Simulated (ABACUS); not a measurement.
## Geometry relaxation, with input and output: LiCl (part 1 of 2)

- system: LiCl (2 atoms in the cell)
- method: Kohn-Sham DFT of a periodic cell, PBE, PseudoDojo NC SR 0.5 PBE stringent, no spin polarisation (ABACUS 3.10.1)

The structure derives from an entry of the Crystallography Open Database.

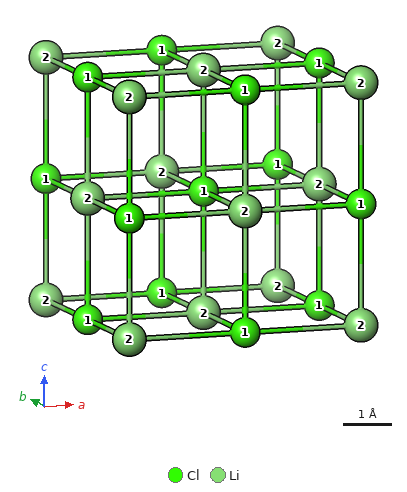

Figure 1. The input geometry (ball-and-stick view of the cell 4 times as large as that of the calculation, set on its symmetry axes, seen slightly off an axis; atoms are numbered from 1 in the order of the input).

**Key numbers**

- outcome: converged
- space group (tolerance 0.01 Å): Fm-3m (225)
- electrons treated: 10
- free energy: −647.6858 eV
- Fermi energy: 6.358 eV
- gap on the k-point mesh: 5.31 eV
- pressure: 0.01 GPa
- final volume: 37.59 Å³
- largest force (length of the vector) at the end: under 0.001 eV/Å
- final cell: a = 3.760 Å, b = 3.760 Å, c = 3.760 Å, α = 60.00°, β = 60.00°, γ = 60.00°
- hardware: 4 threads of AMD EPYC (Zen 4), 16 GiB of memory available, shared host
- wall time: 5.7 s (CPU time 20 s)
- peak memory: 0.36 GiB

**Notes**

The settings depart from the standard set-up of this series, which can bear on the numbers. Points of doubt noted for this run: home made orbitals.

**The input**
```python
"""Relaxation by an ASE optimiser with ABACUS as a small file-based calculator."""
import re
import subprocess
import numpy as np
from ase.calculators.calculator import Calculator, all_changes
from ase.filters import FrechetCellFilter
from ase.io import read
from ase.optimize import BFGSLineSearch
from ase.stress import full_3x3_to_voigt_6_stress
from ase.units import Bohr, GPa

atoms = read("POSCAR")
atoms = atoms[(-atoms.numbers).argsort(kind="stable")]  # ABACUS lists atoms element by element
pseudo = {'Cl': 'Cl.upf', 'Li': 'Li.upf'}
orbital = {'Cl': 'Cl_confined-atom_7au_1s1p.orb', 'Li': 'Li_confined-atom_8au_2s.orb'}
magmoms = None
kmesh = [8, 8, 8]
params = {
    'suffix': 'LiCl',
    'calculation': 'scf',
    'basis_type': 'lcao',
    'pseudo_dir': './',
    'orbital_dir': './',
    'symmetry': 1,
    'dft_functional': 'pbe',
    'ecutwfc': 100,
    'pseudo_rcut': 10,
    'nspin': 1,
    'nbands': 6,
    'ks_solver': 'genelpa',
    'smearing_method': 'fd',
    'smearing_sigma': 0.00367493,
    'scf_thr': 1e-07,
    'scf_nmax': 100,
    'mixing_type': 'broyden',
    'mixing_beta': 0.7,
    'cal_force': 1,
    'cal_stress': 1,
    'out_mul': 1,
}


def write_input(atoms):
    symbols = atoms.get_chemical_symbols()
    elements = list(dict.fromkeys(symbols))
    lines = ["ATOMIC_SPECIES"] + [f"{e} {atoms.get_masses()[symbols.index(e)]:.4f} {pseudo[e]}" for e in elements]
    if orbital:
        lines += ["", "NUMERICAL_ORBITAL"] + [orbital[e] for e in elements]
    lines += ["", "LATTICE_CONSTANT", f"{1 / Bohr:.10f}", "", "LATTICE_VECTORS"]
    lines += [" ".join(f"{x:.10f}" for x in v) for v in atoms.cell]
    lines += ["", "ATOMIC_POSITIONS", "Direct"]
    for e in elements:
        lines += ["", e, "0.0", str(symbols.count(e))]
        for i, p in enumerate(atoms.get_scaled_positions(wrap=False)):
            if symbols[i] == e:
                mag = "" if magmoms is None else " mag " + " ".join(str(x) for x in (magmoms[i] if isinstance(magmoms[i], list) else [magmoms[i]]))
                lines.append(" ".join(f"{x:.10f}" for x in p) + " 1 1 1" + mag)
    open("STRU", "w").write("\n".join(lines) + "\n")
    open("KPT", "w").write("K_POINTS\n0\nGamma\n%d %d %d 0 0 0\n" % tuple(kmesh))
    open("INPUT", "w").write("INPUT_PARAMETERS\n" + "".join(f"{k:<20s}{v}\n" for k, v in params.items()))


class Abacus(Calculator):
    implemented_properties = ["energy", "free_energy", "forces", "stress"]

    def calculate(self, atoms=None, properties=("energy",), system_changes=all_changes):
        super().calculate(atoms, properties, system_changes)
        write_input(self.atoms)
        subprocess.run(['mpirun', '-np', '4', 'abacus'], check=True)
        log = open("OUT.LiCl/running_scf.log").read()
        if "charge density convergence is achieved" not in log:
            raise RuntimeError("SCF not converged")
        rows = lambda title, n: np.array([l.split()[-3:] for l in log.split(title)[-1].split("\n")[2:2 + n]], float)
        energy = float(re.findall(r"FINAL_ETOT_IS (\S+)", log)[-1])
        stress = -rows("TOTAL-STRESS", 3) / 10 * GPa  # ABACUS prints kbar, compression positive
        self.results = dict(energy=energy, free_energy=energy, forces=rows("TOTAL-FORCE", len(self.atoms)), stress=full_3x3_to_voigt_6_stress(stress))


atoms.calc = Abacus()
opt = BFGSLineSearch(FrechetCellFilter(atoms), logfile="opt.log", trajectory="relax.traj")
print("optimiser converged:", opt.run(fmax=0.01, steps=60))
```

**File POSCAR**
```
LiCl
1.0
    0.0000000000      2.5647700000      2.5647700000
    2.5647700000      0.0000000000      2.5647700000
    2.5647700000      2.5647700000      0.0000000000
Cl Li
1 1
Direct
    0.5000000000      0.5000000000      0.5000000000
    0.0000000000      0.0000000000      0.0000000000
```

**File INPUT**
```
INPUT_PARAMETERS
suffix              LiCl
calculation         scf
basis_type          lcao
pseudo_dir          ./
orbital_dir         ./
symmetry            1
dft_functional      pbe
ecutwfc             100
pseudo_rcut         10
nspin               1
nbands              6
ks_solver           genelpa
smearing_method     fd
smearing_sigma      0.00367493
scf_thr             1e-07
scf_nmax            100
mixing_type         broyden
mixing_beta         0.7
cal_force           1
cal_stress          1
out_mul             1
```

**File STRU**
```
ATOMIC_SPECIES
Cl 35.4500 Cl.upf
Li 6.9400 Li.upf

NUMERICAL_ORBITAL
Cl_confined-atom_7au_1s1p.orb
Li_confined-atom_8au_2s.orb

LATTICE_CONSTANT
1.8897261258

LATTICE_VECTORS
0.0000000000 2.6587828246 2.6587828246
2.6587828246 0.0000000000 2.6587828246
2.6587828246 2.6587828246 0.0000000000

ATOMIC_POSITIONS
Direct

Cl
0.0
1
0.5000000000 0.5000000000 0.5000000000 1 1 1

Li
0.0
1
0.0000000000 0.0000000000 -0.0000000000 1 1 1
```

**File KPT**
```
K_POINTS
0
Gamma
8 8 8 0 0 0
```

Command:
```bash
OMP_NUM_THREADS=1 python run_abacus.py > log
```

**Output**
```
ABACUS v3.10.1

               Atomic-orbital Based Ab-initio Computation at UStc

 ------------------------------------------------------------------------------------

 READING GENERAL INFORMATION
                           global_out_dir = OUT.LiCl/
                           global_in_card = INPUT
                               pseudo_dir = ./
                              orbital_dir = ./
                                    DSIZE = 4
                                    GSIZE = 1

 READING UNITCELL INFORMATION
                                    ntype = 2
                  lattice constant (Bohr) = 1.88973
              lattice constant (Angstrom) = 1

 READING ATOM TYPE 1
                               atom label = Cl
                      L=0, number of zeta = 1
                      L=1, number of zeta = 1
             number of atom for this type = 1

 READING ATOM TYPE 2
                               atom label = Li
                      L=0, number of zeta = 2
             number of atom for this type = 1

                        TOTAL ATOM NUMBER = 2
DIRECT COORDINATES
    atom                   x                   y                   z     mag                  vx                  vy                  vz
taud_Cl1            0.5000000000        0.5000000000        0.5000000000  0.0000        0.0000000000        0.0000000000        0.0000000000
taud_Li1            0.0000000000        0.0000000000        0.0000000000  0.0000        0.0000000000        0.0000000000        0.0000000000

                          Volume (Bohr^3) = 253.674
                             Volume (A^3) = 37.5905

 Lattice vectors: (Cartesian coordinate: in unit of a_0)
                   +0            +2.65878            +2.65878
             +2.65878                  +0            +2.65878
             +2.65878            +2.65878                  +0
 Reciprocal vectors: (Cartesian coordinate: in unit of 2 pi/a_0)
            -0.188056           +0.188056           +0.188056
            +0.188056           -0.188056           +0.188056
            +0.188056           +0.188056           -0.188056
 The esolver type has been set to : ksdft_lcao

                PAO radial cut off (Bohr) = 10

 Read in pseudopotential file is Cl.upf
                     pseudopotential type = NC
          exchange-correlation functional = PBE
                 nonlocal core correction = 1
                        valence electrons = 7
                                     lmax = 2
                           number of zeta = 2
                     number of projectors = 6
                           L of projector = 0
                           L of projector = 0
                           L of projector = 1
                           L of projector = 1
                           L of projector = 2
                           L of projector = 2
                PAO radial cut off (Bohr) = 10

 Read in pseudopotential file is Li.upf
                     pseudopotential type = NC
          exchange-correlation functional = PBE
                 nonlocal core correction = 0
                        valence electrons = 3
                                     lmax = 1
                           number of zeta = 2
                     number of projectors = 4
                           L of projector = 0
                           L of projector = 0
                           L of projector = 1
                           L of projector = 1
     initial pseudo atomic orbital number = 6

 SETUP THE ELECTRONS NUMBER
            electron number of element Cl = 7
      total electron number of element Cl = 7
            electron number of element Li = 3
      total electron number of element Li = 3
            AUTOSET number of electrons:  = 10
                           occupied bands = 5
                                   NLOCAL = 6
                                   NBANDS = 6
                                   NBANDS = 6
                                   NLOCAL = 6

%%%%%%%%%%%%%%%%%%%%%%%%%%%%%%%%%%%%%%%%%%%%%%%%%%%%%%%%%%%%%%%%%%%%%%%%%%%%%%%%%%%%%%%%%%%%%%%%%%%%%%%%%%
 Warning: the number of valence electrons in pseudopotential > 1 for Li: [He] 2s1
 Pseudopotentials with additional electrons can yield (more) accurate outcomes, but may be less efficient.
 If you're confident that your chosen pseudopotential is appropriate, you can safely ignore this warning.
%%%%%%%%%%%%%%%%%%%%%%%%%%%%%%%%%%%%%%%%%%%%%%%%%%%%%%%%%%%%%%%%%%%%%%%%%%%%%%%%%%%%%%%%%%%%%%%%%%%%%%%%%%

 SETUP THE PLANE WAVE BASIS
 energy cutoff for charge/potential (unit:Ry) = 400
            fft grid for charge/potential = [ 45, 45, 45 ]
                        fft grid division = [ 3, 3, 3 ]
        big fft grid for charge/potential = [ 15, 15, 15 ]
                                     nbxx = 900
                                     nrxx = 24300

 SETUP PLANE WAVES FOR CHARGE/POTENTIAL
                    number of plane waves = 34327
                         number of sticks = 1393

 PARALLEL PW FOR CHARGE/POTENTIAL
     PROC   COLUMNS(POT)             PW
        1            348           8582
        2            348           8581
        3            349           8583
        4            348           8581
 --------------- sum -------------------
        4           1393          34327
                            number of |g| = 341
                                  max |g| = 36.037
                                  min |g| = 0.106095

----------- Double Check Mixing Parameters Begin ------------
mixing_type: broyden
mixing_beta: 0.7
mixing_gg0: 1
mixing_gg0_min: 0.1
mixing_ndim: 8
----------- Double Check Mixing Parameters End ------------

 LATTICE VECTORS: (CARTESIAN COORDINATE: IN UNIT OF A0)
                   +0            +2.65878            +2.65878
             +2.65878                  +0            +2.65878
             +2.65878            +2.65878                  +0
                       right hand lattice = 1
                                   NORM_A = 3.76009
                                   NORM_B = 3.76009
                                   NORM_C = 3.76009
                           ALPHA (DEGREE) = 60
                           BETA  (DEGREE) = 60
                           GAMMA (DEGREE) = 60

 The lattice vectors have been changed (STRU_SIMPLE.cif)

(for optimal symmetric configuration:)
                             BRAVAIS TYPE = 3
                     BRAVAIS LATTICE NAME = 03. Cubic F (face-centered)
                                    ibrav = 3
                                    IBRAV = 3
                                  BRAVAIS = FACE CENTERED CUBIC
                       LATTICE CONSTANT A = 5.31757
Original cell was already a primitive cell.
                        ROTATION MATRICES = 48
              PURE POINT GROUP OPERATIONS = 48
                   SPACE GROUP OPERATIONS = 48
                              POINT GROUP = O_h
               POINT GROUP IN SPACE GROUP = O_h

 SETUP K-POINTS
                                    nspin = 1
                   Input type of k points = Monkhorst-Pack(Gamma)
                                   nkstot = 512
                       right hand lattice = 1
(for reciprocal lattice: )
                             BRAVAIS TYPE = 2
                     BRAVAIS LATTICE NAME = 02. Cubic I (body-centered)
                                    ibrav = 2
                       right hand lattice = 1
(for k-lattice: )
                             BRAVAIS TYPE = 2
                     BRAVAIS LATTICE NAME = 02. Cubic I (body-centered)
                                    ibrav = 2
                       right hand lattice = 1
                        ROTATION MATRICES = 48
                               nkstot_ibz = 29
K-POINTS REDUCTION ACCORDING TO SYMMETRY
     IBZ    DIRECT_X    DIRECT_Y    DIRECT_Z  WEIGHT  ibz2bz
       1  0.00000000  0.00000000  0.00000000  0.0020       0
       2  0.12500000  0.12500000  0.12500000  0.0156       1
       3  0.25000000  0.25000000  0.25000000  0.0156       2
       4  0.37500000  0.37500000  0.37500000  0.0156       3
       5  0.50000000  0.50000000  0.50000000  0.0078       4
       6  0.12500000  0.12500000  0.00000000  0.0117       9
       7  0.25000000  0.25000000  0.12500000  0.0469      10
       8  0.37500000  0.37500000  0.25000000  0.0469      11
       9  0.50000000  0.50000000  0.37500000  0.0469      12
      10  0.50000000  0.37500000  0.37500000  0.0469      13
      11  0.37500000  0.25000000  0.25000000  0.0469      14
      12  0.12500000  0.12500000  0.25000000  0.0234      15
      13  0.25000000  0.25000000  0.00000000  0.0117      18
      14  0.37500000  0.37500000  0.12500000  0.0469      19
      15  0.50000000  0.50000000  0.25000000  0.0469      20
      16 -0.37500000  0.37500000  0.37500000  0.0469      21
      17  0.50000000  0.25000000  0.25000000  0.0234      22
      18  0.37500000  0.37500000  0.00000000  0.0117      27
      19  0.50000000  0.50000000  0.12500000  0.0469      28
      20 -0.25000000  0.37500000  0.37500000  0.0234      29
      21  0.50000000  0.50000000  0.00000000  0.0059      36
      22  0.37500000  0.25000000  0.12500000  0.0469      83
      23  0.50000000  0.37500000  0.25000000  0.0938      84
      24  0.50000000  0.37500000 -0.37500000  0.0469      85
      25  0.50000000  0.37500000  0.12500000  0.0469      92
      26  0.50000000  0.37500000 -0.25000000  0.0938      93
      27 -0.37500000  0.37500000  0.25000000  0.0469      94
      28 -0.12500000  0.50000000  0.37500000  0.0234     101
      29  0.50000000  0.25000000 -0.25000000  0.0117     166

                               nkstot now = 29
[... K-POINTS DIRECT COORDINATES: 29 rows ...]

           k-point number in this process = 29
       minimum distributed K point number = 29
[... stars of the k points ...]

[... K-POINTS CARTESIAN COORDINATES: 29 rows ...]

[... K-POINTS DIRECT COORDINATES: 29 rows ...]

 SETUP PLANE WAVES FOR WAVE FUNCTIONS
     energy cutoff for wavefunc (unit:Ry) = 100
              fft grid for wave functions = [ 45, 45, 45 ]
                    number of plane waves = 5577
                         number of sticks = 421

 PARALLEL PW FOR WAVE FUNCTIONS
     PROC   COLUMNS(POT)             PW
        1            105           1394
        2            105           1394
        3            106           1395
        4            105           1394
 --------------- sum -------------------
        4            421           5577

 SET NONLOCAL PSEUDOPOTENTIAL PROJECTORS
 SET NONLOCAL PSEUDOPOTENTIAL PROJECTORS
 max number of nonlocal projetors among all species is 6

 -------------------------------------------
 SELF-CONSISTENT
 -------------------------------------------

 SETUP SEARCHING RADIUS FOR PROGRAM TO SEARCH ADJACENT ATOMS
                  longest orb rcut (Bohr) = 8
   longest nonlocal projector rcut (Bohr) = 1.78
                     search radius (Bohr) = 19.6
              searching radius is (Bohr)) = 19.6
         searching radius unit is (Bohr)) = 1.89
                         PeriodicBoundary = 1
                        Radius(unit:lat0) = 10.4
                                   glayer = [ 5, 5, 5 ]
                             glayer_minus = [ 4, 4, 4 ]

Find the coordinate range of the input atom(unit:lat0).
                                  min_tau = [ -21.3, -21.3, -21.3 ]
                                  max_tau = [ 23.9, 23.9, 23.9 ]
                                BoxNumber = [ 9, 9, 9 ]

 SETUP EXTENDED REAL SPACE GRID FOR GRID INTEGRATION
                          real space grid = [ 45, 45, 45 ]
                 big cell numbers in grid = [ 15, 15, 15 ]
             meshcell numbers in big cell = [ 3, 3, 3 ]
                        extended fft grid = [ 21, 21, 21 ]
                dimension of extened grid = [ 58, 58, 58 ]
                            UnitCellTotal = 125
              Atom number in sub-FFT-grid = 2
    Local orbitals number in sub-FFT-grid = 6
                                ParaV.nnr = 555
                                 init_chg = atomic
```
